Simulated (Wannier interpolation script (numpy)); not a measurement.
# How NbH turns charge current into spin current

NbH, tetragonal, space group I4/mmm (No. 139), a = 3.214 Å and c = 3.969 Å. PBE with spin–orbit coupling in the unnamed code, Wannier interpolation from 6 × 6 × 6 to 84 × 84 × 84 k-points, with Fermi occupations at 100 K. The component σ^z_xy gives the flow along x of spin along z when the field points along y; the unit is (ħ/e) S/cm, and numbers given in ħ/2e are twice as large. Here x lies along a and z along c.

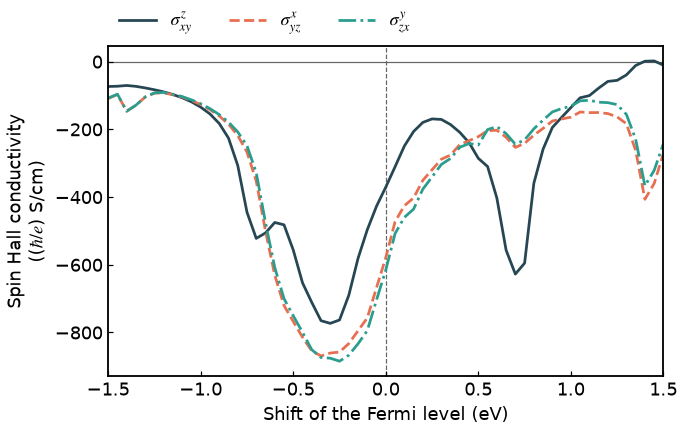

The component σ^z_xy of the neutral crystal, at zero shift, is −371 (ħ/e) S/cm. It is sensitive to the filling: within 0.1 eV to either side it ranges from −497 to −250 (ħ/e) S/cm. σ^z_xy lies farthest from zero at −0.30 eV, with −773 (ħ/e) S/cm. Other potentials or Wannier functions can move such values by a tenth or more. Small kinks in the curve can come from the finite mesh. The other components shown are σ^x_yz = −579 and σ^y_zx = −616 (ħ/e) S/cm at the Fermi level, so the response depends on how spin and current lie to the crystal axes. Shifting the Fermi level leaves the bands as they are, which real doping does only roughly. Only the intrinsic part is computed, which comes from the bands of the perfect crystal; scattering at impurities adds to it in experiment. The run says nothing on whether this crystal structure is the stable one.

Measured cost: 47 s on 2 threads of Arm Neoverse V2, shared host (Wannier interpolation script, sums over meshes up to 84×84×84, PBE, spin-orbit, NbH, 2 atoms, k-mesh 6×6×6, cutoff 420 eV). The earlier runs whose files it reads are not counted.
